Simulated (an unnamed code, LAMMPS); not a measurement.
# Molecular dynamics of amorphous carbon (100 atoms)

Wanted: a short trajectory of amorphous carbon (100 atoms) with its pair distributions.

Main program and level: unnamed code; Kohn-Sham DFT, RPBE, PAW (set soft_2), plane waves.

**1. Set-up**

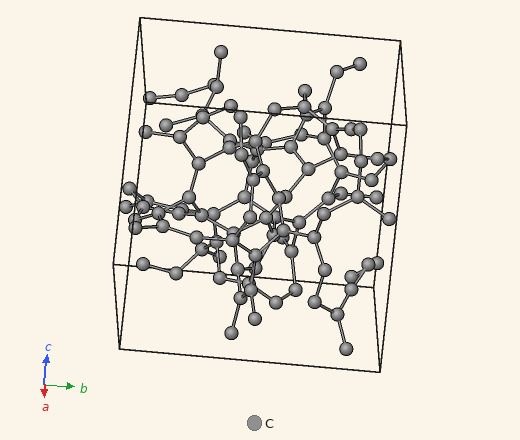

The starting structure, seen slightly off an axis (carbon grey). Some periodic images of atoms are drawn too.

The cell holds 100 atoms: 100 C. Cell: a = 10.470 Å, b = 10.470 Å, c = 10.470 Å, α = 90.0°, β = 90.0°, γ = 90.0°. 100 atoms (100 C) placed at random at 1.74 g/cm³, melted at 5500 K for 10 ps at fixed volume with the LCBOP (Los and Fasolino, Phys. Rev. B 68, 024107 (2003)). Quenched from 5500 K to 300 K at 100 K/ps and fixed volume, held 5 ps.

What the set-up can't give: The quench rate of 100 K/ps is many orders above laboratory rates, so the cell is likely richer in defects and strain than a real sample. The network of bonds at the start is that of the classical potential that made the cell. Only the Γ point is sampled, in a cell whose shortest periodic width is 10 Å.

**2. The classical run that made the cell**

A classical potential supplies the starting structure, since it reaches far longer times than DFT.

This step: classical MD, LCBOP (Los and Fasolino, Phys. Rev. B 68, 024107 (2003)) (LAMMPS 22 Jul 2025 - Update 4).

File in.lmp:

```
# melt-quench of C100
units metal
atom_style atomic
boundary p p p
region box block 0 10.4695 0 10.4695 0 10.4695
create_box 1 box
mass 1 12.0110   # C
create_atoms 1 random 100 577067 NULL overlap 1.62 maxtry 2000
pair_style lcbop
pair_coeff * * C.lcbop C
neigh_modify delay 0 every 1 check yes
thermo_style custom step time temp pe press density
thermo_modify norm yes
timestep 0.0005
thermo 100
min_style cg
minimize 1e-4 1e-4 200 2000
reset_timestep 0
velocity all create 5500 577068 mom yes dist gaussian
fix lim all nve/limit 0.05
fix lan all langevin 5500 5500 0.05 577069 zero yes
thermo 500
run 1000 post no
unfix lim
unfix lan
thermo 3333
fix md all nvt temp 5500 5500 0.05
run 20000 post no
unfix md
thermo 10400
fix md all nvt temp 5500 300 0.05
run 104000 post no
unfix md
thermo 5000
fix md all nvt temp 300 300 0.05
run 10000 post no
unfix md
write_dump all custom glass.dump id type xs ys zs modify sort id
```

The run is started by

```bash
$ lmp -in in.lmp -log none -nocite
```

Numbers of over 12 decimals in the logs are rounded to 6 here.

The log of the run:

```text
LAMMPS (22 Jul 2025 - Update 4)
Created orthogonal box = (0 0 0) to (10.4695 10.4695 10.4695)
Created 100 atoms
   Step          Time           Temp          PotEng         Press         Density
         0   0              0             -1.8605095     -184063.99      1.7380025
        71   0.0355         0             -5.644632       15038.615      1.7380025
Minimization stats:
  Stopping criterion = energy tolerance
  Energy initial, next-to-last, final =
      -1.8605095427403  -5.64413339116057  -5.64463202686208
  Force two-norm initial, final = 101.45805 2.333886
  Iterations, force evaluations = 71 111
   Step          Time           Temp          PotEng         Press         Density
         0   0              5500          -5.644632       80548.042      1.7380025
       500   0.25           5207.2105     -5.6516894     -6421.0978      1.7380025
      1000   0.5            4846.319      -5.8724394      49083.207      1.7380025
   Step          Time           Temp          PotEng         Press         Density
      1000   0.5            4846.319      -5.8724394      49083.283      1.7380025
      3333   1.6665         5235.1032     -5.9489831     -72730.141      1.7380025
      6666   3.333          5277.4222     -6.0552033      16589.443      1.7380025
      9999   4.9995         5995.5975     -6.0592064     -13238.797      1.7380025
     13332   6.666          5407.7075     -5.8965137     -31616.836      1.7380025
     16665   8.3325         4705.1718     -5.8789011      32824.298      1.7380025
     19998   9.999          5238.8008     -5.8523032      21806.864      1.7380025
[... 1 line left out ...]
   Step          Time           Temp          PotEng         Press         Density
[... 11 lines left out ...]
    125000   62.5           341.32249     -6.8291772     -172088.2       1.7380025
   Step          Time           Temp          PotEng         Press         Density
    125000   62.5           341.32249     -6.8291772     -172088.2       1.7380025
    130000   65             295.03916     -6.839033      -178759.3       1.7380025
    135000   67.5           245.28266     -6.840992      -181854.35      1.7380025
```

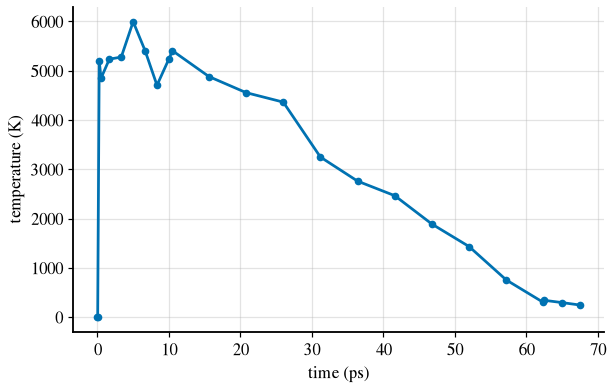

Temperature, plotted against time.

**3. Dynamics started at 300 K**

Without a thermostat the total energy must stay constant, which tests forces and time step. The time step is 1.0 fs.

File input.yaml:

```yaml
crystal:
  lattice:
    - [10.4695, 0.0, 0.0]
    - [0.0, 10.4695, 0.0]
    - [0.0, 0.0, 10.4695]
  atoms:
    - { symbol: C, position: [0.72688, 0.10834, 0.46692] }
    - { symbol: C, position: [0.49245, 0.51328, 0.20181] }
    - { symbol: C, position: [0.5828, 0.62756, 0.89728] }
    - { symbol: C, position: [0.9649, 0.01295, 0.48] }
    - { symbol: C, position: [0.14983, 0.01582, 0.28563] }
    - { symbol: C, position: [0.94179, 0.38805, 0.45855] }
    - { symbol: C, position: [0.6352, 0.7399, 0.8358] }
    - { symbol: C, position: [0.21187, 0.73784, 0.65302] }
    - { symbol: C, position: [0.38372, 0.12124, 0.70647] }
    - { symbol: C, position: [0.98894, 0.84202, 0.83654] }
    - { symbol: C, position: [0.22101, 0.37096, 0.20205] }
    - { symbol: C, position: [0.24989, 0.47048, 0.54748] }
    - { symbol: C, position: [0.20174, 0.7796, 0.41009] }
    - { symbol: C, position: [0.9164, 0.6991, 0.49072] }
    - { symbol: C, position: [0.64765, 0.24545, 0.6539] }
    - { symbol: C, position: [0.26462, 0.81419, 0.54112] }
    - { symbol: C, position: [0.44238, 0.63153, 0.91429] }
    - { symbol: C, position: [0.11325, 0.30418, 0.79532] }
    - { symbol: C, position: [0.32461, 0.5765, 0.3564] }
    - { symbol: C, position: [0.12626, 0.99557, 0.1422] }
    - { symbol: C, position: [0.16602, 0.10355, 0.06802] }
    - { symbol: C, position: [0.6615, 0.2221, 0.51975] }
    - { symbol: C, position: [0.36721, 0.00903, 0.43367] }
    - { symbol: C, position: [0.60165, 0.41001, 0.37083] }
    - { symbol: C, position: [0.1076, 0.32471, 0.12845] }
    - { symbol: C, position: [0.73307, 0.55953, 0.57242] }
    - { symbol: C, position: [0.93434, 0.36868, 0.95218] }
    - { symbol: C, position: [0.83452, 0.58412, 0.47874] }
    - { symbol: C, position: [0.3939, 0.50046, 0.10394] }
    - { symbol: C, position: [0.57046, 0.78616, 0.71694] }
    - { symbol: C, position: [0.05489, 0.90789, 0.05414] }
    - { symbol: C, position: [0.36561, 0.47846, 0.63483] }
    - { symbol: C, position: [0.86903, 0.48603, 0.38079] }
    - { symbol: C, position: [0.28061, 0.45506, 0.41148] }
    - { symbol: C, position: [0.91694, 0.25197, 0.44742] }
    - { symbol: C, position: [0.96594, 0.50433, 0.15819] }
    - { symbol: C, position: [0.94135, 0.72623, 0.23901] }
    - { symbol: C, position: [0.61074, 0.43961, 0.23041] }
    - { symbol: C, position: [0.75967, 0.87094, 0.24157] }
    - { symbol: C, position: [0.26549, 0.0884, 0.35443] }
    - { symbol: C, position: [0.459, 0.57081, 0.32982] }
    - { symbol: C, position: [0.08273, 0.18599, 0.73183] }
    - { symbol: C, position: [0.37507, 0.65224, 0.79727] }
    - { symbol: C, position: [0.99508, 0.97194, 0.61725] }
    - { symbol: C, position: [0.11932, 0.52041, 0.58166] }
    - { symbol: C, position: [0.65652, 0.51131, 0.90185] }
    - { symbol: C, position: [0.07611, 0.8321, 0.39151] }
    - { symbol: C, position: [0.47229, 0.20129, 0.38752] }
    - { symbol: C, position: [0.10349, 0.84923, 0.92781] }
    - { symbol: C, position: [0.00405, 0.40168, 0.06985] }
    - { symbol: C, position: [0.84598, 0.48445, 0.23119] }
    - { symbol: C, position: [0.34478, 0.92711, 0.54726] }
    - { symbol: C, position: [0.02754, 0.63077, 0.17848] }
    - { symbol: C, position: [0.86992, 0.12149, 0.46492] }
    - { symbol: C, position: [0.74678, 0.80551, 0.88004] }
    - { symbol: C, position: [0.86822, 0.82185, 0.17258] }
    - { symbol: C, position: [0.98081, 0.84377, 0.69001] }
    - { symbol: C, position: [0.68009, 0.92992, 0.32047] }
    - { symbol: C, position: [0.05656, 0.97006, 0.3826] }
    - { symbol: C, position: [0.31602, 0.39227, 0.09087] }
    - { symbol: C, position: [0.87364, 0.83265, 0.92476] }
    - { symbol: C, position: [0.32939, 0.21914, 0.35488] }
    - { symbol: C, position: [0.99067, 0.3845, 0.82053] }
    - { symbol: C, position: [0.20864, 0.75883, 0.92306] }
    - { symbol: C, position: [0.26641, 0.34488, 0.3279] }
    - { symbol: C, position: [0.74439, 0.23665, 0.87362] }
    - { symbol: C, position: [0.49925, 0.06108, 0.40978] }
    - { symbol: C, position: [0.72593, 0.45556, 0.15554] }
    - { symbol: C, position: [0.16777, 0.23321, 0.04321] }
    - { symbol: C, position: [0.57602, 0.36028, 0.70466] }
    - { symbol: C, position: [0.41965, 0.60221, 0.6774] }
    - { symbol: C, position: [0.60367, 0.59164, 0.53705] }
    - { symbol: C, position: [0.53186, 0.6715, 0.63198] }
    - { symbol: C, position: [0.54097, 0.92992, 0.70094] }
    - { symbol: C, position: [0.92121, 0.44313, 0.70048] }
    - { symbol: C, position: [0.67, 0.45116, 0.77027] }
    - { symbol: C, position: [0.57704, 0.28242, 0.42386] }
    - { symbol: C, position: [0.36646, 0.61297, 0.02879] }
    [... 16 atom lines left out ...]
    - { symbol: C, position: [0.25599, 0.7253, 0.79] }
    - { symbol: C, position: [0.10618, 0.6552, 0.6241] }
    - { symbol: C, position: [0.80146, 0.33487, 0.94856] }
    - { symbol: C, position: [0.62831, 0.032, 0.75548] }
    - { symbol: C, position: [0.54992, 0.53003, 0.42772] }
    - { symbol: C, position: [0.25702, 0.30576, 0.83622] }
kpoints:
  mp_grid: { grid: [1, 1, 1] }
hamiltonian:
  xc: rpbe
scf:
  occupations: { method: fermi_dirac, width: 0.05 }
output:
  forces: true
  stress: true
md:
  timestep: 1.0
  n_steps: 196
  ensemble: nve
  temperature: 300
  initial_velocities: maxwell_boltzmann
  seed: 3486
```

The run is started by

```bash
$ dft run input.yaml --threads 4 --pin off --max-ram 8192MiB --backend cpu --events-out ev --progress --plain --runs-dir out
```

The log of the run:

```text
Warning: md: disabling space-group detection — thermal motion breaks the input geometry's symmetry, so no spatial operation reduces the k-mesh or symmetrises the density; time reversal is kept, so that k and −k are solved as one point where they differ and the mesh holds both, and exact exchange and, on two spinor components, a DFT+U term hold to it where the run has them: [...]
Warning: output.stress: scf.convergence.dr2_threshold = 1e-7 eV (the SCF's general default) is looser than the 1e-8 eV advised for a printed stress (1e-10 eV for each atom of the cell: 100). What an SCF threshold leaves in a stress goes as its square root, and in the free energy as the threshold itself, and one threshold admits the most on a small cell: [...]
Engine: dft, aarch64-unknown-linux-gnu
Pseudopotentials: kind: paw
Pseudopotential: C, paw, valence charge 4, recommended cutoff 420 eV (normal), C.paw
[... 5 lines on functional and potentials left out ...]
Crystal: 100 atoms, lattice volume = 1147.566 Å³
Basis set: ecut = 420 eV, 22575 PW (Γ), exchange–correlation on 144×144×144 points (8 copies of the dense FFT grid, shifted against one another)
Bands: 300, of which v1, the nominal top of the filled ones, is band 200 counted from 1 (199 counted from 0)
Symmetry: 1 space group operations
k-points: 1
[... 4 lines on functional and potentials left out ...]
Initial density: superposition of atomic densities (neutral atoms: chi_scale 0, normalization atom), corrected by the library's trained network
Initial wavefunctions: pseudopotential atomic-orbital guess
Functional: x = rpbe, c = pbe(β = 0.066725)
SCF iter   1: F=—  HF=-25120.555901 eV  |F-HF|=—  |Δ(HF+E_count)|=         —  Δρ=1.45e-2  dr2=5.53e0  ethr=1.77e-3  ⟨swp⟩=5.0  Hψ=1201  notcnv=0  defer=75
preconditioner: auto → LDOS  [insulator: Δε(μ)=0.135 eV  Ē_g=13.197 eV  σ=0.050 eV  W_gap=0.59  n_scr=250 (ndim 8)  ℏωp=21.9 eV  f_vac=0.166  D(μ)=20.13/eV (n_scr^D=92)  ε∞_Penn≈3.8  β→1.0]
SCF iter   2: F=—  HF=-25120.168697 eV  |F-HF|=—  |Δ(HF+E_count)|=   3.87e-1  Δρ=7.53e-3  dr2=1.45e0  ethr=1.38e-3  ⟨swp⟩=3.0  Hψ=514  notcnv=0  defer=75
SCF iter   3: F=—  HF=-25120.025888 eV  |F-HF|=—  |Δ(HF+E_count)|=   1.43e-1  Δρ=2.92e-3  dr2=1.79e-1  ethr=3.62e-4  ⟨swp⟩=2.0  Hψ=362  notcnv=0  defer=75
SCF iter   4: F=—  HF=-25120.010814 eV  |F-HF|=—  |Δ(HF+E_count)|=   1.51e-2  Δρ=1.26e-3  dr2=2.93e-2  ethr=4.48e-5  ⟨swp⟩=2.0  Hψ=419  notcnv=0  defer=75
SCF iter   5: F=—  HF=-25120.008689 eV  |F-HF|=—  |Δ(HF+E_count)|=   2.12e-3  Δρ=5.63e-4  dr2=5.49e-3  ethr=7.32e-6  ⟨swp⟩=2.0  Hψ=379  notcnv=0  defer=75
SCF iter   6: F=—  HF=-25120.008649 eV  |F-HF|=—  |Δ(HF+E_count)|=   4.06e-5  Δρ=3.08e-4  dr2=1.78e-3  ethr=1.37e-6  ⟨swp⟩=2.0  Hψ=332  notcnv=0  defer=75
SCF iter   7: F=—  HF=-25120.008567 eV  |F-HF|=—  |Δ(HF+E_count)|=   8.21e-5  Δρ=1.61e-4  dr2=4.90e-4  ethr=4.45e-7  ⟨swp⟩=2.0  Hψ=374  notcnv=0  defer=75
SCF iter   8: F=—  HF=-25120.008535 eV  |F-HF|=—  |Δ(HF+E_count)|=   3.20e-5  Δρ=6.89e-5  dr2=8.70e-5  ethr=1.22e-7  ⟨swp⟩=3.0  Hψ=415  notcnv=0  defer=75
SCF iter   9: F=—  HF=-25120.009802 eV  |F-HF|=—  |Δ(HF+E_count)|=   1.27e-3  Δρ=3.19e-5  dr2=1.69e-5  ethr=2.18e-8  ⟨swp⟩=2.0  Hψ=301  notcnv=0  defer=75
SCF iter  10: F=—  HF=-25120.009801 eV  |F-HF|=—  |Δ(HF+E_count)|=   4.74e-7  Δρ=1.47e-5  dr2=3.66e-6  ethr=4.24e-9  ⟨swp⟩=2.0  Hψ=339  notcnv=0  defer=75
SCF iter  11: F=—  HF=-25120.009801 eV  |F-HF|=—  |Δ(HF+E_count)|=   1.85e-7  Δρ=6.88e-6  dr2=8.78e-7  ethr=9.16e-10  ⟨swp⟩=2.0  Hψ=396  notcnv=0  defer=75
SCF iter  12: F=—  HF=-25120.009801 eV  |F-HF|=—  |Δ(HF+E_count)|=   3.73e-8  Δρ=2.73e-6  dr2=1.30e-7  ethr=2.19e-10  ⟨swp⟩=2.0  Hψ=382  notcnv=0  defer=75
SCF iter  13: F=-25120.009801 eV  HF=-25120.009801 eV  |F-HF|=1.42e-8  |Δ(HF+E_count)|=   1.49e-9  Δρ=1.17e-6  dr2=2.31e-8  ethr=2.50e-11  ⟨swp⟩=3.0  Hψ=706  notcnv=0
[...]
md step    13: t =    13.00 fs  T =   548.1 K  F+E_penalty+E_count = -25123.20557177 eV  E_kin = 7.014083 eV  conserved = -25116.19148877 eV  P_inst = -9.4653 GPa  (5 SCF iters)
md step    15: t =    15.00 fs  T =   528.8 K  F+E_penalty+E_count = -25122.95508378 eV  E_kin = 6.767396 eV  conserved = -25116.18768818 eV  P_inst = -9.3229 GPa  (6 SCF iters)
md step    17: t =    17.00 fs  T =   578.8 K  F+E_penalty+E_count = -25123.60152532 eV  E_kin = 7.406677 eV  conserved = -25116.19484793 eV  P_inst = -9.8401 GPa  (6 SCF iters)
md step    19: t =    19.00 fs  T =   659.9 K  F+E_penalty+E_count = -25124.65492729 eV  E_kin = 8.444405 eV  conserved = -25116.21052188 eV  P_inst = -10.7467 GPa  (5 SCF iters)
md step    21: t =    21.00 fs  T =   697.3 K  F+E_penalty+E_count = -25125.13970810 eV  E_kin = 8.922931 eV  conserved = -25116.21677685 eV  P_inst = -11.6323 GPa  (7 SCF iters)
md step    23: t =    23.00 fs  T =   660.4 K  F+E_penalty+E_count = -25124.65219431 eV  E_kin = 8.450703 eV  conserved = -25116.20149118 eV  P_inst = -12.2683 GPa  (4 SCF iters)
md step    25: t =    25.00 fs  T =   610.2 K  F+E_penalty+E_count = -25123.99465953 eV  E_kin = 7.808487 eV  conserved = -25116.18617277 eV  P_inst = -12.7564 GPa  (5 SCF iters)
[...]
md step   189: t =   189.00 fs  T =   756.9 K  F+E_penalty+E_count = -25125.89006689 eV  E_kin = 9.685957 eV  conserved = -25116.20411006 eV  P_inst = -11.4670 GPa  (5 SCF iters)
md step   191: t =   191.00 fs  T =   779.1 K  F+E_penalty+E_count = -25126.17291374 eV  E_kin = 9.969706 eV  conserved = -25116.20320794 eV  P_inst = -11.2301 GPa  (5 SCF iters)
md step   193: t =   193.00 fs  T =   795.1 K  F+E_penalty+E_count = -25126.37356517 eV  E_kin = 10.175091 eV  conserved = -25116.19847395 eV  P_inst = -10.9261 GPa  (6 SCF iters)
md step   195: t =   195.00 fs  T =   824.3 K  F+E_penalty+E_count = -25126.74829266 eV  E_kin = 10.548770 eV  conserved = -25116.19952286 eV  P_inst = -10.6034 GPa  (6 SCF iters)
md step   196: t =   196.00 fs  T =   844.2 K  F+E_penalty+E_count = -25127.00462662 eV  E_kin = 10.803603 eV  conserved = -25116.20102383 eV  P_inst = -10.4506 GPa  (11 SCF iters)
SCF converged after 11 iterations
Free energy (F): -25127.004627 eV
Harris-Foulkes:  -25127.004627 eV  (|F-HF|=5.86e-8)
Internal energy: -25126.824400 eV  (E = F + TS)
E sigma→0 (E₀):  -25126.914513 eV
Entropy (-TS):   -0.180227 eV (-1.802 meV/atom)
Fermi energy:    4.369167 eV
--- Per-component energies (eV) ---
  E_band       = -1649.569034
  E_kinetic    = 8751.229499
  E_local      = -23607.354109  (includes V_loc(G=0)·N_el)
  E_nonlocal   = 2622.435121
  E_hartree    = 8496.356350
  E_xc         = -4712.488218
  E_vxc        = -5815.880278  (∫ρ·V_xc dr)
  E_paw        = -10011.721118  (= ΣΔE_a)
  E_vpaw       = -592.715024  (= ΣTr[D̂ρ^β])
  E_aug_tail   = 0.000690  (compensation charges beyond the density's cutoff)
  E_ewald      = -6663.801173
  E_core_change = -1.481442  (= ΣΔE_core)
  E_smearing   = -0.180227  (= −TS)
  E_closure    = 0.000000  (closes the sum)
  Σ components = -25127.004627   (vs F -25127.004627, Δ=0.00e0)
--- Forces (eV/Å), atoms counted from 1 ---
  atom   1  C     -1.90146117    -0.07037916     1.11663814
  atom   2  C      0.92227357    -0.89842793     0.52548368
  atom   3  C     -0.91156704     2.21944241    -1.27183686
  atom   4  C     -0.03007444    -0.86469632     2.20277339
  atom   5  C      0.17638771     0.36985049     0.12387613
  atom   6  C      0.50604383    -2.72224177     0.29415760
  atom   7  C     -1.52215031     1.81397697    -0.88967259
  atom   8  C     -0.95288599     0.36898752     0.29011770
  atom   9  C     -0.34283012    -0.93599989    -0.80602569
  atom  10  C      0.64186426    -0.30723413     0.19475492
  atom  11  C     -2.11242461     0.15079838     1.25997099
  atom  12  C      0.06275681    -1.02153614     0.44304513
  atom  13  C      0.17470400    -2.01723533    -1.57098637
  atom  14  C      1.86878351    -0.63845214    -0.08366983
[...]
atom  99  C      0.79130255    -2.13240413    -2.61883595
  atom 100  C      0.72711096     0.96558617    -0.07328990
  max |Σ_I F_I| component: 2.30e-5 eV/Å
--- Stress (GPa, compression-positive) ---
      -12.184659      -2.685895      -3.444773
       -2.685895     -10.519642       0.858744
       -3.444774       0.858744     -11.694548
  P = ⅓ Tr σ = -11.4663 GPa (-114.663 kbar)
--- MD trajectory: 196 steps, t = 0.0 → 196.0 fs ---
  final state: T = 844.2 K   F+E_penalty+E_count = -25127.00462662 eV   E_kin = 10.803603 eV
  conserved energy: peak-to-peak 4.684e-2 eV (4.684e-4 eV/atom) over 196.0 fs
```

The job ended after 23 min (4 threads of Arm Neoverse V1, shared host; peak memory 1.4 GiB).

The program notes that the SCF threshold is loose for the stress and it switched symmetry off.

Rows from the run:

```
time (fs)  T (K)  potential (meV/atom)  conserved (meV/atom)
      0.0    300                   0.0                  0.00
     13.0    548                 -32.0                 -0.21
     26.0    603                 -39.0                 -0.15
     39.0    740                 -56.7                 -0.33
     52.0    705                 -52.1                 -0.31
     65.0    688                 -49.9                 -0.29
     78.0    697                 -51.1                 -0.33
     91.0    677                 -48.6                 -0.30
    105.0    747                 -57.5                 -0.31
    118.0    719                 -53.9                 -0.37
    131.0    619                 -41.1                 -0.23
    144.0    702                 -51.8                 -0.26
    157.0    657                 -46.0                 -0.33
    170.0    703                 -51.9                 -0.30
    183.0    716                 -53.5                 -0.35
    196.0    844                 -69.9                 -0.30
```

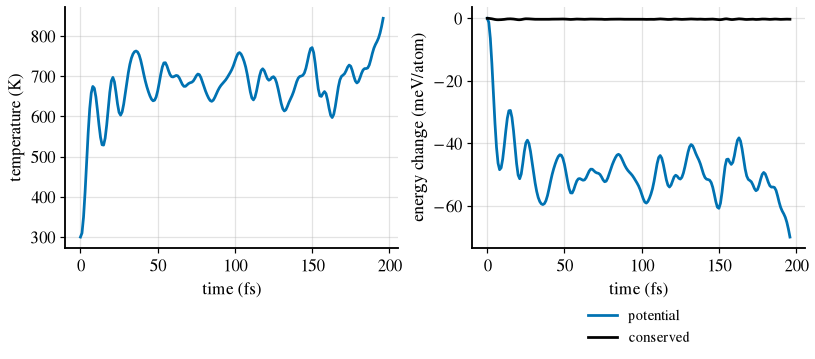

Temperature and energies against time.

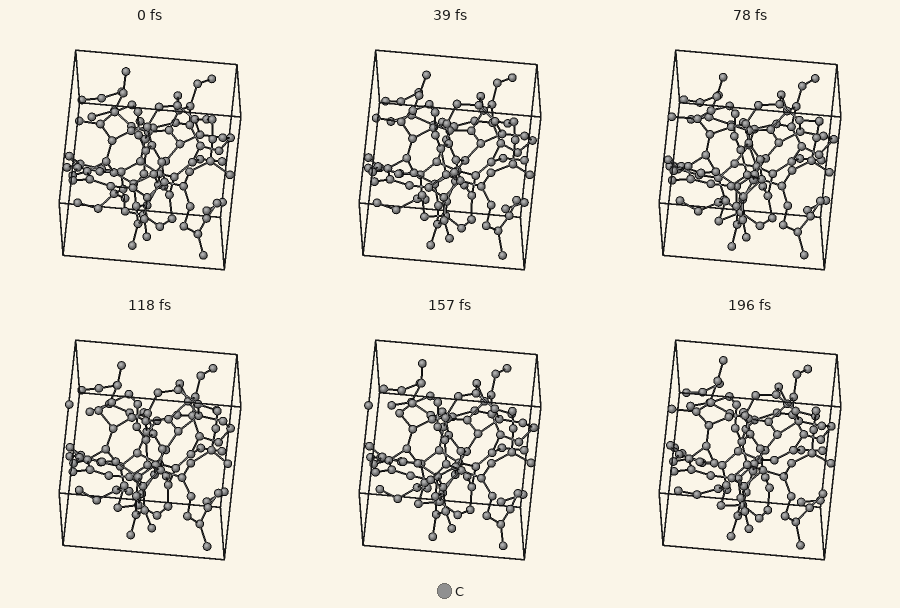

6 frames of the run. Bonds to atoms that aren't drawn are left out.

Mean square displacement from the first frame to the last: C 0.11 Å².

The mean square displacement by time lag:

| time lag (fs) | mean square displacement (Å²) |
| --- | --- |
| 1.0 | 1.4e-4 |
| 9.0 | 0.00973 |
| 17.0 | 0.0249 |
| 25.0 | 0.0378 |
| 29.0 | 0.0434 |
| 37.0 | 0.0537 |
| 45.0 | 0.0617 |
| 53.0 | 0.0684 |
| 61.0 | 0.0749 |
| 69.0 | 0.0795 |
| 73.0 | 0.0805 |
| 81.0 | 0.0802 |
| 89.0 | 0.0781 |
| 98.0 | 0.0747 |

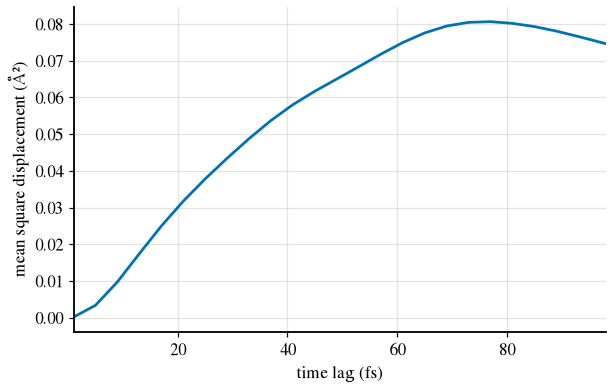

Mean square displacement, plotted against time lag.

Over the second half of 196 fs the temperature averages 699 K with swings of 50 K r.m.s. The conserved energy stays within 0.47 meV/atom, peak to peak. The atoms reach a mean square displacement of 0.11 Å² at the end; the farthest move is 0.90 Å. The mean temperature of 699 K lies well off the 300 K of the input: without a thermostat, the energy that the start releases heats the cell. The count of bonds goes from 145 in the first frame to 146 in the last, by one set of cutoffs: 3 pairs passed out of them and 4 came within. The run spans 0.20 ps, too short for its means to be equilibrium values.

[end of part 1 of 2]

[Logs are printed without paths, hosts, clocks, repeated set-up lines and the standing remarks that a program may print on its own settings, such as how far it seeks lower states.]

[Hosts, paths, dates, database ids (printed as entryN), source tags and the programs' standing remarks are cut or masked in the printed files.]
